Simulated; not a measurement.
# HfS2 (P-3m1): zone-centre modes under pressure, part 3 of 3

Wanted: Grüneisen parameters and pressure coefficients of the modes of HfS2 (P-3m1).

DFT PBE+D3(BJ), scalar-relativistic, plane waves, PAW; PAW set soft_1.

So far, highest optical mode at the zone centre (no LO-TO term) (cm⁻¹): step 4 (zone-centre response at rest) 331.

## Step 6: Modes of this member: 1.06 times the volume at rest

The zone-centre modes follow for 1.06 times the volume at rest, with the response to a field.

File input.yaml:

```yaml
crystal:
  lattice:
    - [3.6318153403, 0.0, 0.0]
    - [-1.8159076701, 3.1452443465, 0.0]
    - [0.0, 0.0, 6.0275359517]
  atoms:
    - { symbol: S, position: [0.6666666667, 0.3333333333, 0.7591997244] }
    - { symbol: S, position: [0.3333333333, 0.6666666667, 0.2408002756] }
    - { symbol: Hf, position: [0.0, 0.0, 0.0] }
kpoints:
  mp_grid: { grid: [9, 9, 6] }
hamiltonian:
  xc: pbe
  dispersion: d3bj
  pseudopotentials: { kind: paw, paw: { folder: soft_1 } }
scf:
  occupations: { method: fixed }
output:
  eigenvalues: true
phonons:
  method: dfpt
  dielectric: true
  rigid_motions: translations
```

On the command line:

```console
dft run input.yaml --threads 4 --pin off --max-ram 10240MiB --backend cpu --events-out ev --progress --plain --runs-dir out
```

Numbers of over 12 decimals in the logs are rounded to 6 here.

What it wrote:

```text
[...]
Crystal: 3 atoms, lattice volume = 68.852 Å³
Basis set: ecut = 420 eV, 1317 PW (Γ), exchange–correlation on 50×50×90 points (8 copies of the dense FFT grid, shifted against one another)
Bands: 23, of which v1, the nominal top of the filled ones, is band 19 counted from 1 (18 counted from 0)
Symmetry: 12 space group operations
k-points: 140 of 486 (irreducible under 2 space group operations, time reversal used)
[...]
SCF iter   1: F=—  HF=-17533.486000 eV  |F-HF|=—  |Δ(HF+E_count)|=         —  Δρ=5.86e-2  dr2=6.91e0  ethr=3.10e-3  ⟨swp⟩=4.8  Hψ=12671  notcnv=0  defer=250
[...]
SCF iter  13: F=-17531.988027 eV  HF=-17531.988027 eV  |F-HF|=2.55e-11  |Δ(HF+E_count)|=  8.73e-11  Δρ=8.82e-8  dr2=6.30e-12  ethr=1.00e-12  ⟨swp⟩=11.7  Hψ=21856  notcnv=0
SCF 1 converged in 13 iterations: F = -17531.988027 eV  dr2 = 6.30e-12
[...]
Bands: 20, of which v1, the nominal top of the filled ones, is band 19 counted from 1 (18 counted from 0)
k-points: 420 of 1568 (irreducible under 4 space group operations)
[...]
Eigensolver: Dense (420 Hₖ)
SCF iter   1: F=—  HF=-17531.984183 eV  |F-HF|=—  |Δ(HF+E_count)|=         —  Δρ=1.07e-4  dr2=3.67e-6  ethr=1.00e-1
[...]
SCF iter   4: F=-17531.984183 eV  HF=-17531.984183 eV  |F-HF|=1.70e-8  |Δ(HF+E_count)|=   1.97e-7  Δρ=8.20e-6  dr2=1.99e-8  ethr=5.96e-10
SCF 1 converged in 4 iterations: F = -17531.984183 eV  dr2 = 1.99e-8
[...]
SCF converged after 13 iterations
Free energy (F): -17531.988027 eV
[...]
Internal energy: -17531.988027 eV  (E = F + TS)
E sigma→0 (E₀):  -17531.988027 eV
Fermi energy:    8.005436 eV
[...]
--- Band table (eV; the first three rows and the last of 140) ---
  k-point 0: bands = [... 15 lower, 5.3179, 7.9663, 7.9864, 7.9864, 10.0334, 10.0334, 10.6235, 13.4601]
  k-point 1: bands = [... 15 lower, 5.3254, 7.5645, 7.9604, 7.9604, 10.0252, 10.0252, 10.7378, 13.5409]
  k-point 2: bands = [... 15 lower, 5.3407, 6.7809, 7.9091, 7.9091, 10.0088, 10.0088, 10.8659, 13.7120]
  k-point 139: bands = [... 15 lower, 5.5318, 5.8783, 6.0211, 6.9400, 10.5530, 10.6802, 12.1269, 13.3340]
[...]
ASR residual: 7.308e-5 → 0.000e0 eV/Å²; symmetrization residual: 4.258e-5 eV/Å²
[...]
ASR residual per site (eV/Å²): 1.81e-5 1.81e-5 7.31e-5
  Γ frequencies (cm⁻¹): 0.00 0.00 0.00 144.74 144.74 253.02 253.02 300.62 321.36
  ε∞ (high-frequency dielectric tensor):
        9.963180     0.000000     0.000000
        0.000000     9.963180     0.000000
        0.000000     0.000000     4.801675
  ε⁰ (static dielectric tensor: ions relaxed, cell fixed):
       42.507872     0.000000     0.000000
        0.000000    42.507872     0.000000
        0.000000     0.000000     5.328890
  ε⁰ − ε∞ (ionic part):
       32.544692     0.000000     0.000000
        0.000000    32.544692     0.000000
        0.000000     0.000000     0.527215
[...]
Born effective charges Z* (e; rows j = field, columns β = displacement):
    site 0:
        -3.35416    0.00000   -0.00000
        -0.00000   -3.35416   -0.00000
        -0.00000   -0.00000   -0.88672
    site 1:
        -3.35416    0.00000   -0.00000
        -0.00000   -3.35416   -0.00000
        -0.00000   -0.00000   -0.88672
    site 2:
         6.70832   -0.00000    0.00000
         0.00000    6.70832    0.00000
         0.00000    0.00000    1.77343
  Z* charge neutrality: 1.696e-3 e pre-enforcement
  solved inside a basis spanned on kpoints, on 14×14×8 k-points, its susceptibility summed on 16×16×8: ε∞ is read to err by 3.7e-2, Z* by 3.3e-2 e (field_mesh: kpoints solves on kpoints); Z* is corrected for what the basis lacks
  optical modes at Γ without the LO–TO term, one row a degenerate level:
      ω (cm⁻¹)  modes    IR ((D/Å)²/amu)
        144.74      2            44.0173
        253.02      2             0.0000
        300.62      1             1.5381
        321.36      1             0.0000
  optical modes at Γ + LO–TO along q̂ = [1.0000, 0.0000, 0.0000]:
      ω (cm⁻¹)  modes    IR ((D/Å)²/amu)
        144.74      1            22.0087
        253.02      2             0.0000
        298.96      1            22.0087
        300.62      1             1.5381
        321.36      1             0.0000
  optical modes at Γ + LO–TO along q̂ = [0.0000, 1.0000, 0.0000]:
      ω (cm⁻¹)  modes    IR ((D/Å)²/amu)
        144.74      1            22.0087
        253.02      2             0.0000
        298.96      1            22.0087
        300.62      1             1.5381
        321.36      1             0.0000
  optical modes at Γ + LO–TO along q̂ = [0.0000, 0.0000, 1.0000]:
      ω (cm⁻¹)  modes    IR ((D/Å)²/amu)
        144.74      2            44.0173
        253.02      2             0.0000
        316.70      1             1.5381
        321.36      1             0.0000
```

It took 1.9 min on 4 threads of Arm Neoverse V1, shared host; peak memory 2 GiB.

Numbers from this step:

```yaml
sum_rule_residual_before_enforcement: 7.31e-5 eV/Å²
miss_of_the_charge_sum_rule: 0.001696 e
estimated_error_of_the_dielectric_tensor: 0.03717
estimated_error_of_the_born_charges: 0.03271 e
highest_optical_mode_at_the_zone_centre_no_lo_to_term: 321.4 cm⁻¹
lowest_optical_zone_centre_mode: 144.7 cm⁻¹
mean_high_frequency_dielectric_constant: 8.243
largest_born_charge_third_of_the_trace: 5.063 e
mean_static_dielectric_constant: 30.11
top_of_the_zone_centre_spectrum_with_the_field: 321.4 cm⁻¹
```

Without the LO-TO term. Patterns of degenerate modes are one choice out of their space. The modes at Γ (shares of kinetic energy by element, %):

| mode | frequency (cm⁻¹) | symmetry | S % | Hf % |
| --- | --- | --- | --- | --- |
| 1 | 0.0 | acoustic | 26 | 74 |
| 2 | 0.0 | acoustic | 26 | 74 |
| 3 | 0.0 | acoustic | 26 | 74 |
| 4 | 144.7 | Eu | 74 | 26 |
| 5 | 144.7 | Eu | 74 | 26 |
| 6 | 253.0 | Eg | 100 | 0 |
| 7 | 253.0 | Eg | 100 | 0 |
| 8 | 300.6 | A2u | 74 | 26 |
| 9 | 321.4 | A1g | 100 | 0 |

Transverse modes. Infrared lines, with heights relative to the strongest:

| position (cm⁻¹) | label | relative intensity |
| --- | --- | --- |
| 145 | Eu | 100 |
| 253 | Eg | 0.0 |
| 301 | A2u | 3.5 |
| 321 | A1g | 0.0 |

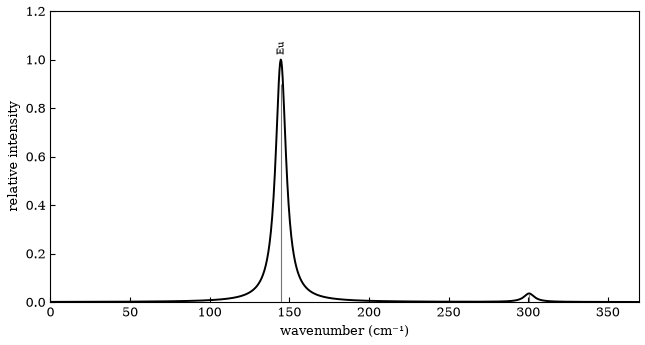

The infrared spectrum, broadened with Lorentzians of width 8 cm⁻¹; bars mark the lines.

Without the LO-TO term the lowest optical mode is real, 145 cm⁻¹, and the highest lies at 321.4 cm⁻¹.

The log warns of the k mesh: “the force constants stand on the 9×9×6 k-mesh, whose period is 13.40 times the interband length at k = (0.0000, 0.0000, 0.3333), direct gap 2.100 eV, under 14: take them and everything formed from them as unconverged”. So the frequencies of this run count as unconverged too.

## Step 7: A member of the series: 0.9 times the volume at rest

The cell is set to 0.9 times the volume at rest, and shape and atoms relax at that volume.

input.yaml, the sections that differ from step 6:

```yaml
crystal:
  lattice:
    - [3.5200624187, 0.0, 0.0]
    - [-1.7600312094, 3.0484634775, 0.0]
    - [0.0, 0.0, 5.4478261733]
  atoms:
    - { symbol: S, position: [0.6666666667, 0.3333333333, 0.7327419974] }
    - { symbol: S, position: [0.3333333333, 0.6666666667, 0.2672580026] }
    - { symbol: Hf, position: [0.0, 0.0, 0.0] }
scf:
  occupations: { method: gaussian, width: 0.02 }
output:
  forces: true
  stress: true
  eigenvalues: true
relax:
  adjacent_minimum: "off"
  f_tol: 0.001
  max_steps: 60
  cell: { stress_tol: 0.01, fix: [volume] }
# kpoints, hamiltonian: as in step 6
# phonons: removed
```

What it wrote:

```text
[...]
Crystal: 3 atoms, lattice volume = 58.459 Å³
Basis set: ecut = 420 eV, 1105 PW (Γ), exchange–correlation on 48×48×80 points (8 copies of the dense FFT grid, shifted against one another)
Bands: 23, of which v1, the nominal top of the filled ones, is band 19 counted from 1 (18 counted from 0)
Symmetry: 12 space group operations
[...]
k-points: 62 of 486
[...]
--- Relaxed structure (5 steps of the walk, 4 accepted, 1 SCFs on fresh bases) ---
[...]
cell:  # Å, volume = 58.4594 Å³
    - [3.526180, 2.891769456959542e-11, -3.9141990670658917e-19]
    - [-1.763090, 3.053761, 0]
    - [-6.057811933018515e-19, -3.4974793502948847e-19, 5.428941]
  atoms:
    - { symbol: S, position: [0.666667, 0.333333, 0.729222] }
    - { symbol: S, position: [0.333333, 0.666667, 0.270778] }
    - { symbol: Hf, position: [0, 0, 0] }
[key lines of the parts left out:]
SCF converged after 7 iterations
Free energy (F): -17531.912722 eV
Fermi energy:    11.287885 eV
P = ⅓ Tr σ = 5.4114 GPa (54.114 kbar)
```

Run time: 8.4 s. Hardware: 4 threads; peak memory 0.41 GiB; 31 s of CPU time.

The steps of the relaxation:

| step | energy less that of the first step (eV) | largest force component (eV/Å) | pressure (GPa) | volume (Å³) |
| --- | --- | --- | --- | --- |
| 1 | 0.0000 | 0.2772 | 6.74 | 58.46 |
| 2 | 0.0005 | 0.2895 | 4.09 | 58.46 |
| 3 | -0.0054 | 0.0022 | 5.40 | 58.46 |
| 4 | -0.0054 | 0.0007 | 5.41 | 58.46 |
| 5 | -0.0054 | 0.0001 | 5.41 | 58.46 |
| 6* | -0.0054 | 0.0001 | 5.41 | 58.46 |

Relaxation steps marked * repeat the geometry before them on a plane-wave basis chosen anew for their cell, so energy and pressure can jump there. Relaxation step 2 was tried and not accepted.

The run keeps the 12 symmetry operations that it works with, so distortions that break them were not tested.

| conventional cell, symmetrised | before | after | change |
| --- | --- | --- | --- |
| a (Å) | 3.520 | 3.526 | +0.2 % |
| b (Å) | 3.520 | 3.526 | +0.2 % |
| c (Å) | 5.448 | 5.429 | -0.3 % |
| volume (Å³/atom) | 19.49 | 19.49 | -0.0 % |

The atoms that moved most (Å, as changes of fractional coordinates times the final cell):

| atom | dx | dy | dz | length |
| --- | --- | --- | --- | --- |
| S2 | 0.000 | 0.000 | 0.019 | 0.019 |
| S1 | 0.000 | 0.000 | -0.019 | 0.019 |

The relaxed structure:

```cif
data_structure
_symmetry_space_group_name_H-M 'P 1'
_symmetry_Int_Tables_number 1
_cell_length_a 3.5262
_cell_length_b 3.5262
_cell_length_c 5.4289
_cell_angle_alpha 90.000
_cell_angle_beta 90.000
_cell_angle_gamma 120.000
_cell_volume 58.46
loop_
_atom_site_label
_atom_site_type_symbol
_atom_site_fract_x
_atom_site_fract_y
_atom_site_fract_z
_atom_site_occupancy
S1 S 0.66667 0.33333 0.72922 1
S2 S 0.33333 0.66667 0.27078 1
Hf3 Hf 0.00000 0.00000 0.00000 1
```

Numbers from this step:

```
pressure          : 5.411 GPa
gap on the k-mesh : 0.3238 eV
volume per atom   : 19.49 Å³
```

The largest force component left is 0.081 meV/Å, at a pressure of 5.41 GPa.

## Step 8: Zone-centre modes of the member: 0.9 times the volume at rest

The zone-centre modes follow for 0.9 times the volume at rest, with the response to a field.

input.yaml, the sections that differ from step 7:

```yaml
crystal:
  lattice:
    - [3.5261795377, 0.0, 0.0]
    - [-1.7630897689, 3.0537610579, 0.0]
    - [0.0, 0.0, 5.4289410911]
  atoms:
    - { symbol: S, position: [0.6666666667, 0.3333333333, 0.729221793] }
    - { symbol: S, position: [0.3333333333, 0.6666666667, 0.270778207] }
    - { symbol: Hf, position: [0.0, 0.0, 0.0] }
scf:
  occupations: { method: fixed }
output:
  eigenvalues: true
phonons:
  method: dfpt
  dielectric: true
  rigid_motions: translations
# kpoints, hamiltonian: as in step 7
# relax: removed
```

What it wrote:

```text
[...]
Crystal: 3 atoms, lattice volume = 58.459 Å³
Basis set: ecut = 420 eV, 1105 PW (Γ), exchange–correlation on 48×48×80 points (8 copies of the dense FFT grid, shifted against one another)
Bands: 23, of which v1, the nominal top of the filled ones, is band 19 counted from 1 (18 counted from 0)
Symmetry: 12 space group operations
k-points: 140 of 486 (irreducible under 2 space group operations, time reversal used)
[...]
optical modes at Γ + LO–TO along q̂ = [1.0000, 0.0000, 0.0000]:
      ω (cm⁻¹)  modes    IR ((D/Å)²/amu)
[...]
optical modes at Γ + LO–TO along q̂ = [0.0000, 1.0000, 0.0000]:
      ω (cm⁻¹)  modes    IR ((D/Å)²/amu)
[...]
optical modes at Γ + LO–TO along q̂ = [0.0000, 0.0000, 1.0000]:
      ω (cm⁻¹)  modes    IR ((D/Å)²/amu)
        166.61      2            43.9373
        269.41      2             0.0000
        339.59      1             2.8426
        359.79      1             0.0000
[key lines of the parts left out:]
SCF converged after 12 iterations
Free energy (F): -17531.912722 eV
Fermi energy:    11.127090 eV
```

Wall time 99 s (4 threads); peak memory 1.9 GiB; 6.3 min of CPU time.

This step gave:

```
sum-rule residual before enforcement                    : 4.62e-5 eV/Å²
miss of the charge sum rule                             : 0.001765 e
estimated error of the dielectric tensor                : 0.04940
estimated error of the Born charges                     : 0.03809 e
highest optical mode at the zone centre (no LO-TO term) : 359.8 cm⁻¹
lowest optical zone-centre mode                         : 166.6 cm⁻¹
mean high-frequency dielectric constant                 : 11.06
largest Born charge (third of the trace)                : 5.272 e
mean static dielectric constant                         : 30.65
top of the zone-centre spectrum with the field          : 359.8 cm⁻¹
```

Without the LO-TO term. Patterns of degenerate modes are one choice out of their space. Modes at Γ, with each element's share of the kinetic energy:

| mode | frequency (cm⁻¹) | symmetry | S % | Hf % |
| --- | --- | --- | --- | --- |
| 1 | 0.0 | acoustic | 26 | 74 |
| 2 | 0.0 | acoustic | 26 | 74 |
| 3 | 0.0 | acoustic | 26 | 74 |
| 4 | 166.6 | Eu | 74 | 26 |
| 5 | 166.6 | Eu | 74 | 26 |
| 6 | 269.4 | Eg | 100 | 0 |
| 7 | 269.4 | Eg | 100 | 0 |
| 8 | 320.7 | A2u | 74 | 26 |
| 9 | 359.8 | A1g | 100 | 0 |

Transverse modes. Infrared lines, with heights relative to the strongest:

| position (cm⁻¹) | label | relative intensity |
| --- | --- | --- |
| 167 | Eu | 100 |
| 269 | Eg | 0.0 |
| 321 | A2u | 6.5 |
| 360 | A1g | 0.0 |

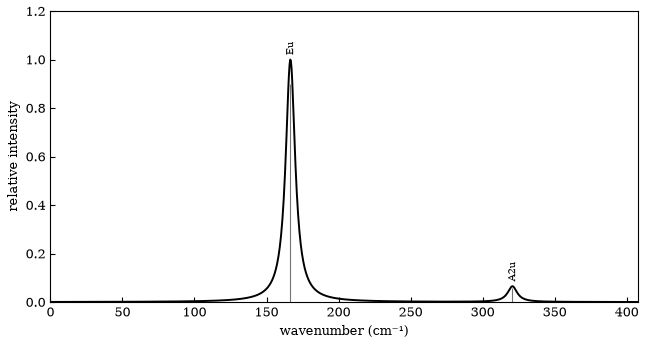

The infrared spectrum, broadened with Lorentzians of width 8 cm⁻¹; bars mark the lines.

Without the LO-TO term the lowest optical mode is real, 167 cm⁻¹, and the highest lies at 359.8 cm⁻¹.

The log warns of the k mesh: “the force constants stand on the 9×9×6 k-mesh, whose period is 12.35 times the interband length at k = (0.0000, 0.4444, 0.1667), direct gap 2.206 eV, under 14: take them and everything formed from them as unconverged”. So the frequencies of this run count as unconverged too.

## Step 9: All members side by side

The members are set side by side, also those not shown above.

Each row is one cell with its response, relaxed at fixed volume as far as symmetry leaves anything free; energies are extrapolated to zero smearing, and E0 is that at rest; the axis is the Cartesian z axis of the cell; shape and atoms are relaxed in each cell where symmetry leaves them free. State of the crystal along the series:

| volume ratio | V (Å³/atom) | pressure (GPa) | E - E0 (meV/atom) | first cell vector (Å) | third cell vector (Å) | gap on mesh (eV) | ε∞ along the axis | ε∞ across the axis, mean | ε0 along the axis | ε0 across the axis, mean | largest Born charge in size, a third of the trace (e) | top mode with the field, highest of q along x, y and z (cm⁻¹) |
| --- | --- | --- | --- | --- | --- | --- | --- | --- | --- | --- | --- | --- |
| 0.9 | 19.49 | 5.411 | 31.25 | 3.526 | 5.429 | 0.3238 | 8.329 | 12.43 | 9.337 | 41.31 | 5.272 | 359.8 |
| 0.92 | 19.92 | 3.935 | 18.67 | 3.546 | 5.488 | 0.4434 | 7.691 | 11.98 | 8.628 | 41.48 | 5.237 | 352.7 |
| 0.94 | 20.35 | 2.672 | 9.785 | 3.564 | 5.551 | 0.5584 | 7.133 | 11.6 | 8.004 | 41.75 | 5.208 | 346.3 |
| 0.96 | 20.79 | 1.607 | 4.048 | 3.58 | 5.619 | 0.6698 | 6.638 | 11.25 | 7.446 | 41.98 | 5.177 | 340.6 |
| 0.98 | 21.22 | 0.7216 | 0.94 | 3.594 | 5.691 | 0.7776 | 6.194 | 10.94 | 6.942 | 42.27 | 5.152 | 335.5 |
| 0.99 | 21.43 | 0.338 | 0.2267 | 3.6 | 5.728 | 0.8301 | 5.99 | 10.8 | 6.708 | 42.38 | 5.14 | 333.1 |
| 1 | 21.65 | 0.005561 | 0 | 3.606 | 5.768 | 0.8824 | 5.794 | 10.66 | 6.483 | 42.53 | 5.133 | 331 |
| 1.02 | 22.09 | -0.5716 | 0.8039 | 3.617 | 5.849 | 0.9833 | 5.433 | 10.41 | 6.065 | 42.6 | 5.106 | 327.2 |
| 1.04 | 22.52 | -1.01 | 2.967 | 3.625 | 5.936 | 1.067 | 5.103 | 10.18 | 5.681 | 42.61 | 5.083 | 324 |
| 1.06 | 22.95 | -1.324 | 6.15 | 3.632 | 6.027 | 1.137 | 4.802 | 9.963 | 5.329 | 42.51 | 5.063 | 321.4 |

Without the LO-TO term; each mode is tracked from rest by its pattern, and modes that stay within 0.3 cm⁻¹ of each other stand once; shape and atoms are relaxed in each cell where symmetry leaves them free. Optical modes along the series:

| V (Å³/atom) | mode 4 Eu (cm⁻¹) | mode 6 Eg (cm⁻¹) | mode 8 A2u (cm⁻¹) | mode 9 A1g (cm⁻¹) |
| --- | --- | --- | --- | --- |
| 19.49 | 166.6 | 269.4 | 320.7 | 359.8 |
| 19.92 | 162.9 | 266.5 | 316.4 | 352.7 |
| 20.35 | 159.4 | 263.8 | 312.6 | 346.3 |
| 20.79 | 156.1 | 261.4 | 309.4 | 340.6 |
| 21.22 | 153.1 | 259.1 | 306.6 | 335.5 |
| 21.43 | 151.7 | 258.1 | 305.4 | 333.1 |
| 21.65 | 150.4 | 257.2 | 304.4 | 331 |
| 22.09 | 148.1 | 255.5 | 302.7 | 327.2 |
| 22.52 | 146.2 | 254.1 | 301.4 | 324 |
| 22.95 | 144.7 | 253 | 300.6 | 321.4 |

From cubic fits (parabolas where under five rows exist) of ln ω and P against ln V through the rows within about 4 % of rest: γ = −d ln ω / d ln V and dω/dP = γ ω / B. Slopes at rest:

| mode | fitted frequency at rest (cm⁻¹) | Grüneisen parameter γ | dω/dP (cm⁻¹/GPa) |
| --- | --- | --- | --- |
| mode 4 Eu | 150.4 | 0.82 | 3.85 |
| mode 6 Eg | 257.2 | 0.35 | 2.81 |
| mode 8 A2u | 304.4 | 0.32 | 3.05 |
| mode 9 A1g | 331 | 0.63 | 6.44 |

## Step 10: Outcome

| Item | Value |
| --- | --- |
| members | 10 |
| highest optical mode at the zone centre (no LO-TO term), at rest | 331.0 cm⁻¹ |
| bulk modulus at rest | 32.1 GPa |
| mode 4 Eu, γ | 0.82 |
| mode 6 Eg, γ | 0.35 |
| mode 8 A2u, γ | 0.32 |
| mode 9 A1g, γ | 0.63 |

The series spans -1.3 to 5.4 GPa, and the slope at rest gives a bulk modulus of 32 GPa. Among the modes in the table of slopes γ runs from 0.32 (mode 8 A2u) to 0.82 (mode 4 Eu). ε∞ along z is 5.79 at rest, with d ln ε∞ / d ln V = -3.28. One k mesh and one cutoff serve the ground states and modes of all volumes; the field response picks its own mesh. With the field response the log warns that the k mesh is coarse for the force constants too, so the frequencies are to be taken as unconverged. These are harmonic frequencies at zero temperature: anharmonic shifts, linewidths and thermal expansion are left out. Spin-orbit coupling is left out, which can matter for the heavy elements here. In the phonons the program holds the C6 weights of the dispersion term fixed, leaving out their change with coordination. Only the zone centre was solved, so an instability at another wavevector cannot show here.

[Logs are printed without paths, hosts, clocks, repeated set-up lines and the standing remarks that a program may print on its own settings, such as how far it seeks lower states.]

[Hosts, paths, dates, database ids (printed as entryN), source tags and the programs' standing remarks are cut or masked in the printed files.]
